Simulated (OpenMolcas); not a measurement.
**Au⁶⁺ among point charges: CASSCF and CASPT2 levels and susceptibility**

How does a field of 6 point charges split the states of Au⁶⁺, and what χT follows?

Program: OpenMolcas 26.06. Level of theory: state-averaged CASSCF and CASPT2, spin-orbit coupling by RASSI with atomic mean-field integrals. These are calculated values, not measurements, unless marked.

## 1. What is computed

- Species: Au⁶⁺ (gold, Z = 79, 73 electrons)
- Basis: ANO-RCC-VDZP [7s6p4d2f], 59 functions
- Scalar Hamiltonian: DKH2, point nucleus
- Inactive shells: 1s 2s 2p 3s 3p 3d 4s 4p 4d 4f 5s 5p
- Active space: 5 electrons in 5 orbitals (5d)
- Some configurations of this space: 5d5
- Orbitals: optimised for each spin and parity, averaged over all roots

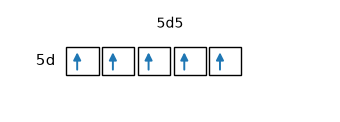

The shells outside the core, filled by Hund's rule for the drawing.

The ion sits among 6 point charges of -1.7 e arranged as a trigonal prism (D3h), 2.12 Å from the ion, with a polar angle of 44.7° against the regular 49.1°.

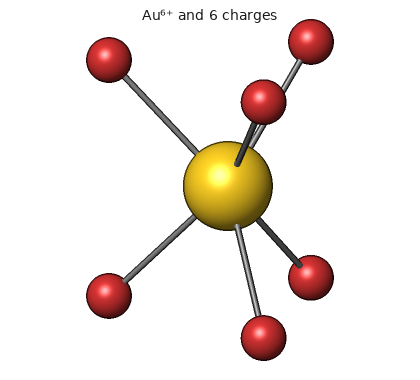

The ion and the point charges (red).

Each step is its own input file, run in one work folder so that later steps find the files of earlier ones. Labels, J, g values, rates, χT and fits are worked out afterwards by a script from the matrices that RASSI stores.

## 2. One- and two-electron integrals

Input file a.inp:

```
&GATEWAY
Coord
1

Au 0.0 0.0 0.0
Basis=ANO-RCC-VDZP
Group=NoSym
NoMove
AngMom=0.0 0.0 0.0
AMFI
XField
6 Angstrom 0
1.490697 0.000000 1.507389 -1.700000
-0.745348 1.290981 1.507389 -1.700000
-0.745348 -1.290981 1.507389 -1.700000
1.490697 0.000000 -1.507389 -1.700000
-0.745348 1.290981 -1.507389 -1.700000
-0.745348 -1.290981 -1.507389 -1.700000
&SEWARD
```

Launch:

```sh
$ OMP_NUM_THREADS=1 MOLCAS_MEM=1689 MOLCAS_PROJECT=a pymolcas a.inp > a.log
```

The program printed:

```text
Basis set label: AU.ANO-RCC...7S6P4D2F.

      Electronic valence basis set:
      ------------------
      Associated Effective Charge  79.000000 au
      Associated Actual Charge     79.000000 au
      Nuclear Model: Point charge

      Shell  nPrim  nBasis  Cartesian Spherical Contaminant
         s      24       7        X
         p      21       6        X
         d      15       4                 X
         f      11       2                 X
                  Relativistic Douglas-Kroll-Hess integrals:
                    - DKH order of Hamiltonian: 2
                    - DKH order of Properties : 0
                  Atomic mean-field integrals
```

## 3. Reference wave functions, sextets, 1 root

Input file a.inp:

```
&RASSCF
FileOrb=start.orb
Symmetry=1
Spin=6
nActEl=5 0 0
Inactive=34
Ras2=5
CIRoot=1 1 1
SDav=1
CIMx=300
Iter=120 100
PrWF=0.3
OrbListing=Nothing
MaxOrb=0
>>> COPY $Project.JobIph JOB001
```

start.orb holds the contracted functions of the basis, ordered by shell, or the orbitals of the step before.

The program printed:

```text
Wave function specifications:
      -----------------------------

      Number of closed shell electrons          68
      Number of electrons in active shells       5
      Max number of holes in RAS1 space          0
      Max nr of electrons in RAS3 space          0
      Number of inactive orbitals               34
      Number of active orbitals                  5
      Number of secondary orbitals              20
      Spin quantum number                      2.5
      State symmetry                             1
Orbital specifications:
      -----------------------

      Symmetry species                           1
                                                 a
      Frozen orbitals                            0
      Inactive orbitals                         34
      Active orbitals                            5
      RAS1 orbitals                              0
      RAS2 orbitals                              5
      RAS3 orbitals                              0
      Secondary orbitals                        20
      Deleted orbitals                           0
      Number of basis functions                 59
      Number of CSFs                             1
      Number of root(s) required                 1
      Iter CI   SX   CI       RASSCF       Energy    max ROT     max BLB   max BLB  Level Ln srch  Step   QN
          iter iter root      energy       change     param      element    value   shift minimum  type update
 Nr of preliminary CI iterations:   1
      Total energies have been shifted. Add               -18000.00 au
        1   1    8    1  -999.22224784    0.00E+00   2.32E-01*  36  49 1  6.62E-01*  0.00   0.00    SX    NO
        2   1    7    1 -1000.19420202   -9.72E-01*  3.83E-02   30  59 1 -1.28E-01*  0.00   0.00    SX    NO
        3   1    6    1 -1000.22302240   -2.88E-02* -1.36E-03   16  45 1  1.24E-02*  0.00   0.00    SX    NO
        4   1    6    1 -1000.22310972   -8.73E-05*  2.34E-04   32  45 1  1.78E-03*  0.00   0.00    SX    NO
        5   1    5    1 -1000.22311185   -2.13E-06*  8.22E-05   24  53 1  3.74E-04*  0.00   0.80    QN   YES
        6   1    4    1 -1000.22311204   -1.81E-07* -2.51E-06   32  42 1 -1.43E-05   0.00   1.01    QN   YES
        7   1    2    1 -1000.22311204   -2.47E-10   2.71E-07   32  42 1 -1.50E-06   0.00   1.10    QN   YES
      Convergence after  7 iterations
        8   1    2    1 -1000.22311204   -2.55E-11   2.71E-07   33  35 1  1.30E-07   0.00   1.10    QN   YES
      Natural orbitals and occupation numbers for root  1
      sym 1:   1.000000   1.000000   1.000000   1.000000   1.000000
::    RASSCF root number  1 Total energy: -19000.22311204
```

## 4. CASSCF: quartets, 24 roots

Input file a.inp:

```
&RASSCF
FileOrb=start.orb
Symmetry=1
Spin=4
nActEl=5 0 0
Inactive=34
Ras2=5
CIRoot=24 24 1
SDav=24
CIMx=300
Iter=120 100
PrWF=0.3
OrbListing=Nothing
MaxOrb=0
>>> COPY $Project.JobIph JOB002
```

The program printed, shortened:

```text
[...]
      Number of active orbitals                  5
[...]
      Spin quantum number                      1.5
[...]
      Active orbitals                            5
[...]
      Number of CSFs                            24
      Number of root(s) required                24
[...]
      Convergence after  7 iterations
[...]
      Natural orbitals and occupation numbers for root  1
      sym 1:   1.309393   0.690607   1.000000   0.690609   1.309391
      Natural orbitals and occupation numbers for root  2
      sym 1:   1.309444   0.690554   1.000000   0.690556   1.309446
      Natural orbitals and occupation numbers for root  3
      sym 1:   1.266435   0.424686   1.582687   0.733565   0.992627
::    RASSCF root number  1 Total energy: -19000.08984486
::    RASSCF root number  2 Total energy: -19000.08982115
::    RASSCF root number  3 Total energy: -19000.08598263
[...]
::    RASSCF root number 21 Total energy: -18999.96772697
::    RASSCF root number 22 Total energy: -18999.96772413
::    RASSCF root number 23 Total energy: -18999.96769068
::    RASSCF root number 24 Total energy: -18999.96769068
```

## 5. CASSCF: doublets, 75 roots

Input file a.inp:

```
&RASSCF
FileOrb=start.orb
Symmetry=1
Spin=2
nActEl=5 0 0
Inactive=34
Ras2=5
CIRoot=75 75 1
SDav=75
CIMx=300
Iter=120 100
PrWF=0.3
OrbListing=Nothing
MaxOrb=0
>>> COPY $Project.JobIph JOB003
```

Launch:

```sh
$ OMP_NUM_THREADS=1 MOLCAS_MEM=1689 MOLCAS_PROJECT=a pymolcas a.inp > a.log
```

The program printed, shortened:

```text
[...]
      Number of active orbitals                  5
[...]
      Spin quantum number                      0.5
[...]
      Active orbitals                            5
[...]
      Number of CSFs                            75
      Number of root(s) required                75
[...]
      Convergence after  6 iterations
[...]
      Natural orbitals and occupation numbers for root  1
      sym 1:   1.606666   0.428468   1.546751   0.428380   0.989735
      Natural orbitals and occupation numbers for root  2
      sym 1:   0.989735   0.428380   1.546751   0.428468   1.606666
      Natural orbitals and occupation numbers for root  3
      sym 1:   1.233375   0.671624   1.189994   0.671628   1.233379
::    RASSCF root number  1 Total energy: -19000.02511127
::    RASSCF root number  2 Total energy: -19000.02511126
::    RASSCF root number  3 Total energy: -19000.02242782
[...]
::    RASSCF root number 27 Total energy: -18999.98461084
::    RASSCF root number 28 Total energy: -18999.97696476
::    RASSCF root number 29 Total energy: -18999.97568277
::    RASSCF root number 30 Total energy: -18999.97567362
```

## 6. RASSI: spin-orbit coupling between the states

Input file a.inp:

```
&RASSI
NrOfJobIphs=3 1 24 75
1
1 2 3 4 5 6 7 8 9 10 11 12 13 14 15 16 17 18 19 20 21 22 23 24
1 2 3 4 5 6 7 8 9 10 11 12 13 14 15 16 17 18 19 20 21 22 23 24 25 26 27
28 29 30 31 32 33 34 35 36 37 38 39 40 41 42 43 44 45 46 47 48 49 50 51
52 53 54 55 56 57 58 59 60 61 62 63 64 65 66 67 68 69 70 71 72 73 74 75
IphNames
JOB001
JOB002
JOB003
EJob
SpinOrbit
DIPRint=1.0
SOCoupling=1000.0
Subsets=2
Property=9
'ANGMOM' 1 'ANGMOM' 2 'ANGMOM' 3 'MLTPL  1' 1 'MLTPL  1' 2 'MLTPL  1' 3
'AMFI' 1 'AMFI' 2 'AMFI' 3
SOProperty=3
'ANGMOM' 1 'ANGMOM' 2 'ANGMOM' 3
```

The program printed:

```text
SPIN-FREE ENERGIES:
  (Shifted by EMIN (a.u.) =     -19000.2231120355)

 SF State       Relative EMIN(au)   Rel lowest level(eV)    D:o, cm**(-1)      L_eff

     1             0.0000000000        0.0000000000              0.0000         0.0
     2             0.1332671778        3.6263846485          29248.7647         3.9
     3             0.1332908896        3.6270298809          29253.9689         3.9
     4             0.1371294028        3.7314811457          30096.4251         3.3
     5             0.1371294048        3.7314811995          30096.4256         3.3
     6             0.1391270164        3.7858389795          30534.8506         3.9
     7             0.1391270169        3.7858389940          30534.8507         3.9
     8             0.1456636450        3.9637097074          31969.4748         4.0
     9             0.1464817524        3.9859715422          32149.0286         4.0
    10             0.1464817524        3.9859715422          32149.0286         4.0
    11             0.1575523678        4.2872183330          34578.7478         2.7
    12             0.1575523763        4.2872185664          34578.7497         2.7
    13             0.1702087083        4.6316149034          37356.4935         2.3
    14             0.1702087083        4.6316149034          37356.4935         2.3
    15             0.1716220241        4.6700731850          37666.6805         1.0
    16             0.1805068314        4.9118411096          39616.6703         2.0
    17             0.1902554812        5.1771153851          41756.2516         1.7
    18             0.1902554911        5.1771156547          41756.2538         1.7
    26             0.1980007700        5.3878754292          43456.1460         5.6
    27             0.1980007708        5.3878754509          43456.1462         5.6
    28             0.2006842157        5.4608957081          44045.0943         5.8
    29             0.2006903328        5.4610621624          44046.4368         5.8
    30             0.2014773779        5.4824787493          44219.1732         5.9
    31             0.2014773790        5.4824787791          44219.1735         5.9
    32             0.2021515391        5.5008236104          44367.1345         5.9
    33             0.2066553327        5.6233780773          45355.6030         5.9
    34             0.2066553327        5.6233780773          45355.6030         5.9
    35             0.2100386920        5.7154439735          46098.1645         6.0
    36             0.2100386920        5.7154439735          46098.1645         6.0
    37             0.2106050909        5.7308564725          46222.4747         6.0
    38             0.2106050944        5.7308565679          46222.4754         6.0
    39             0.2240499080        6.0967085838          49173.2710         3.7
    40             0.2240758048        6.0974132741          49178.9547         3.7
    41             0.2265014464        6.1634183428          49711.3214         3.1
    42             0.2265014474        6.1634183704          49711.3217         3.1
    43             0.2295821676        6.2472490364          50387.4616         3.6
    44             0.2295821738        6.2472492061          50387.4630         3.6
    45             0.2327192297        6.3326128458          51075.9671         2.6
    46             0.2327192334        6.3326129476          51075.9680         2.6
    47             0.2348355522        6.3902009141          51540.4462         3.3
Eigenvalues of complex Hamiltonian:
   -----------------------------------
  (Shifted by EMIN (a.u.) =     -19000.2231120355)

 SO State       Relative EMIN(au)   Rel lowest level(eV)    D:o, cm**(-1)     J-value

     1            -0.0373110511        0.0000000000              0.0000         1.2
     2            -0.0373110511        0.0000000000              0.0000         1.2
     3            -0.0338598980        0.0939106603            757.4406         2.1
     4            -0.0338598980        0.0939106603            757.4406         2.1
     5            -0.0330121567        0.1169788758            943.4983         2.5
     6            -0.0330121567        0.1169788758            943.4983         2.5
     7             0.0462447802        2.2736699979          18338.3853         1.3
     8             0.0462447802        2.2736699979          18338.3853         1.3
     9             0.0713898840        2.9579031296          23857.0977         2.1
    10             0.0713898840        2.9579031296          23857.0977         2.1
    11             0.0738389846        3.0245465523          24394.6131         2.5
    12             0.0738389846        3.0245465523          24394.6131         2.5
    13             0.0852926172        3.3362157733          26908.3949         1.6
    14             0.0852926172        3.3362157733          26908.3949         1.6
    15             0.0912341827        3.4978940050          28212.4178         1.8
    16             0.0912341827        3.4978940050          28212.4178         1.8
    17             0.0960689350        3.6294543189          29273.5233         2.5
    18             0.0960689350        3.6294543189          29273.5233         2.5
    19             0.0963962903        3.6383621106          29345.3695         2.7
    20             0.0963962903        3.6383621106          29345.3695         2.7
    21             0.1013627991        3.7735077000          30435.3922         4.0
    22             0.1013627991        3.7735077000          30435.3922         4.0
    23             0.1057131149        3.8918858240          31390.1761         4.7
    24             0.1057131149        3.8918858240          31390.1761         4.7
    25             0.1081849781        3.9591486457          31932.6874         3.6
    26             0.1081849781        3.9591486457          31932.6874         3.6
    27             0.1097845568        4.0026754022          32283.7543         4.5
    28             0.1097845568        4.0026754022          32283.7543         4.5
    29             0.1116258906        4.0527806454          32687.8804         3.5
    30             0.1116258906        4.0527806454          32687.8804         3.5
    31             0.1120399792        4.0640485710          32778.7623         3.3
    32             0.1120399792        4.0640485710          32778.7623         3.3
    33             0.1142982990        4.1255005826          33274.4062         4.3
    34             0.1142982990        4.1255005826          33274.4062         4.3
    35             0.1149214214        4.1424566080          33411.1658         1.9
    36             0.1149214214        4.1424566080          33411.1658         1.9
    37             0.1168180522        4.1940665600          33827.4281         3.3
    38             0.1168180522        4.1940665600          33827.4281         3.3
    39             0.1210613034        4.3095313084          34758.7141         1.8
    40             0.1210613034        4.3095313084          34758.7141         1.8
    41             0.1220073934        4.3352757294          34966.3569         3.3
Weights of the five most important spin-orbit-free states for each spin-orbit state.

 SO State  Total energy (au)           Spin-free states, spin, and weights
 -------------------------------------------------------------------------------------------------------
    1        -0.037311       1 2.5  0.7416    4 1.5  0.0413    5 1.5  0.0413   11 1.5  0.0398   12 1.5  0.0398
    2        -0.037311       1 2.5  0.7416    4 1.5  0.0413    5 1.5  0.0413   11 1.5  0.0398   12 1.5  0.0398
    3        -0.033860       1 2.5  0.7996   15 1.5  0.0627   17 1.5  0.0260   18 1.5  0.0260   11 1.5  0.0130
    4        -0.033860       1 2.5  0.7996   15 1.5  0.0627   17 1.5  0.0260   18 1.5  0.0260   11 1.5  0.0130
    5        -0.033012       1 2.5  0.8093   15 1.5  0.0958   18 1.5  0.0241   17 1.5  0.0241   48 0.5  0.0092
    6        -0.033012       1 2.5  0.8093   15 1.5  0.0958   18 1.5  0.0241   17 1.5  0.0241   48 0.5  0.0092
    7         0.046245       1 2.5  0.1324   41 0.5  0.0714   42 0.5  0.0714    2 1.5  0.0634    3 1.5  0.0633
    8         0.046245       1 2.5  0.1324   41 0.5  0.0714   42 0.5  0.0714    2 1.5  0.0634    3 1.5  0.0633
    9         0.071390       7 1.5  0.0712    6 1.5  0.0712   16 1.5  0.0699   59 0.5  0.0607   60 0.5  0.0607
   10         0.071390       7 1.5  0.0712    6 1.5  0.0712   16 1.5  0.0699   59 0.5  0.0607   60 0.5  0.0607
   11         0.073839       8 1.5  0.0990   48 0.5  0.0748    1 2.5  0.0680    4 1.5  0.0641    5 1.5  0.0641
   12         0.073839       8 1.5  0.0990   48 0.5  0.0748    1 2.5  0.0680    4 1.5  0.0641    5 1.5  0.0641
```

Time for these steps: 22 s (1 thread of Arm Neoverse V2, shared host).

States without spin-orbit coupling:

| state | degeneracy | E (cm-1) | free-ion L (%) |
| --- | --- | --- | --- |
| 6A1 | 1 | 0 | S (100) |
| 4A2 | 1 | 29249 | G (89) |
| 4A1 | 1 | 29254 | G (89) |
| 4E | 2 | 30096 | G (63) |
| 4E | 2 | 30535 | G (88) |
| 4A1 | 1 | 31969 | G (100) |
| 4E | 2 | 32149 | G (100) |
| 4E | 2 | 34579 | D (38) |
| 4E | 2 | 37356 | D (85) |
| 4A2 | 1 | 37667 | P (100) |
| 4A1 | 1 | 39617 | D (100) |
| 4E | 2 | 41756 | P (52) |
| 2E | 2 | 43456 | I (78) |
| 2A1 | 1 | 44045 | I (85) |
| 2A2 | 1 | 44046 | I (85) |
| 2E | 2 | 44219 | I (91) |
| 2A1 | 1 | 44367 | I (92) |
| 2E | 2 | 45356 | I (93) |
| 2E | 2 | 46098 | I (100) |
| doublet | 2 | 46222 | I (100) |
| 2A1 | 1 | 49173 | F (63) |
| 2A2 | 1 | 49179 | F (63) |
| 2E | 2 | 49711 | D (55) |
| 2E | 2 | 50387 | F (55) |

With spin-orbit coupling:

```json
{"E (cm-1)": "0.0", "Degeneracy": "2", "Label": "E1/2", "2S+1": "6", "g": "0.00 0.00 9.37"}
{"E (cm-1)": "757.4", "Degeneracy": "2", "Label": "E3/2", "2S+1": "6", "g": "0.00 0.00 5.72"}
{"E (cm-1)": "943.5", "Degeneracy": "2", "Label": "E1/2", "2S+1": "6", "g": "1.91 5.73 5.73"}
{"E (cm-1)": "18338", "Degeneracy": "2", "Label": "E1/2", "2S+1": "4", "g": "0.00 0.00 5.96"}
{"E (cm-1)": "23857", "Degeneracy": "2", "Label": "E3/2", "2S+1": "4", "g": "0.00 0.00 3.28"}
{"E (cm-1)": "24395", "Degeneracy": "2", "Label": "E1/2", "2S+1": "4", "g": "0.98 2.87 2.87"}
{"E (cm-1)": "26908", "Degeneracy": "2", "Label": "E1/2", "2S+1": "4", "g": "0.00 0.00 8.56"}
{"E (cm-1)": "28212", "Degeneracy": "2", "Label": "E3/2", "2S+1": "4", "g": "0.00 0.00 3.26"}
{"E (cm-1)": "29274", "Degeneracy": "2", "Label": "E1/2", "2S+1": "4", "g": "0.00 0.00 5.71"}
{"E (cm-1)": "29345", "Degeneracy": "2", "Label": "E3/2", "2S+1": "4", "g": "0.00 0.00 11.49"}
{"E (cm-1)": "30435", "Degeneracy": "2", "Label": "E1/2", "2S+1": "4", "g": "0.00 0.00 8.93"}
{"E (cm-1)": "31390", "Degeneracy": "2", "Label": "E1/2", "2S+1": "4", "g": "0.00 0.00 6.42"}
{"E (cm-1)": "31933", "Degeneracy": "2", "Label": "E1/2", "2S+1": "4", "g": "1.41 4.21 4.21"}
{"E (cm-1)": "32284", "Degeneracy": "2", "Label": "E3/2", "2S+1": "4", "g": "0.00 0.00 3.55"}
{"E (cm-1)": "32688", "Degeneracy": "2", "Label": "E3/2", "2S+1": "4", "g": "0.00 0.00 3.85"}
{"E (cm-1)": "32779", "Degeneracy": "2", "Label": "E1/2", "2S+1": "4", "g": "0.78 1.58 1.58"}
{"E (cm-1)": "33274", "Degeneracy": "2", "Label": "E1/2", "2S+1": "4", "g": "1.00 3.92 3.92"}
{"E (cm-1)": "33411", "Degeneracy": "2", "Label": "E1/2", "2S+1": "4", "g": "0.00 0.00 13.26"}
{"E (cm-1)": "33827", "Degeneracy": "2", "Label": "E3/2", "2S+1": "4", "g": "0.00 0.00 3.19"}
{"E (cm-1)": "34759", "Degeneracy": "2", "Label": "E1/2", "2S+1": "4", "g": "0.00 0.00 6.19"}
{"E (cm-1)": "34966", "Degeneracy": "2", "Label": "E1/2", "2S+1": "4", "g": "0.90 2.89 2.89"}
{"E (cm-1)": "34973", "Degeneracy": "2", "Label": "E3/2", "2S+1": "4", "g": "0.00 0.00 9.85"}
{"E (cm-1)": "35241", "Degeneracy": "2", "Label": "E1/2", "2S+1": "4", "g": "0.01 0.01 3.76"}
{"E (cm-1)": "35608", "Degeneracy": "2", "Label": "E1/2", "2S+1": "4", "g": "0.01 0.01 6.67"}
```

The table of states holds 24 of 66 computed; the rest, higher up, is left out. Labels of spin-orbit levels are those of the rotation subgroup (D3 for D3h). Principal g values are given for doublets only; a zero marks a field direction without first-order Zeeman splitting.

Powder χT (cm³ K/mol): 2.75 at 2 K, 2.76 at 5 K, 2.77 at 10 K, 2.79 at 20 K, 2.85 at 50 K, 2.95 at 100 K, 3.05 at 150 K, 3.15 at 200 K, 3.25 at 250 K, 3.33 at 300 K.

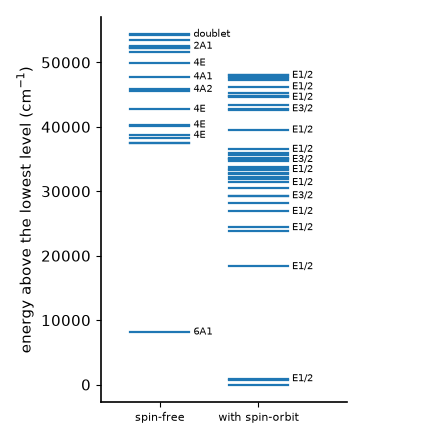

The states in the field without (left) and with (right) spin-orbit coupling.

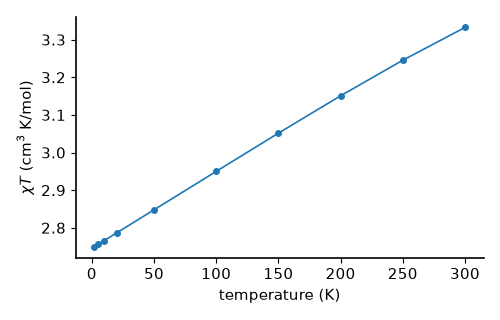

χT against temperature.

Orbitals of the lowest block (energies include the constant potential of the surroundings):

| shell | space | energy (hartree) | mean occupation | ⟨r²⟩ (bohr²) |
| --- | --- | --- | --- | --- |
| 1s | inactive | -2976.7178 | 2.000 | 0.000362 |
| 2s | inactive | -531.8385 | 2.000 | 0.00591 |
| 2p | inactive | -462.3526 | 6.000 | 0.00497 |
| 3s | inactive | -128.6224 | 2.000 | 0.0385 |
| 3p | inactive | -107.9927 | 6.000 | 0.0394 |
| 3d | inactive | -84.7792 | 10.000 | 0.0329 |
| 4s | inactive | -29.8318 | 2.000 | 0.187 |
| 4p | inactive | -22.9079 | 6.000 | 0.212 |
| 4d | inactive | -14.1879 | 10.000 | 0.242 |
| 4f | inactive | -4.5267 | 14.000 | 0.293 |
| 5s | inactive | -5.3076 | 2.000 | 0.974 |
| 5p | inactive | -3.2868 | 6.000 | 1.22 |
| 5d | RAS2 |  | 5.000 | 1.90 |

[end of part 1 of 2]
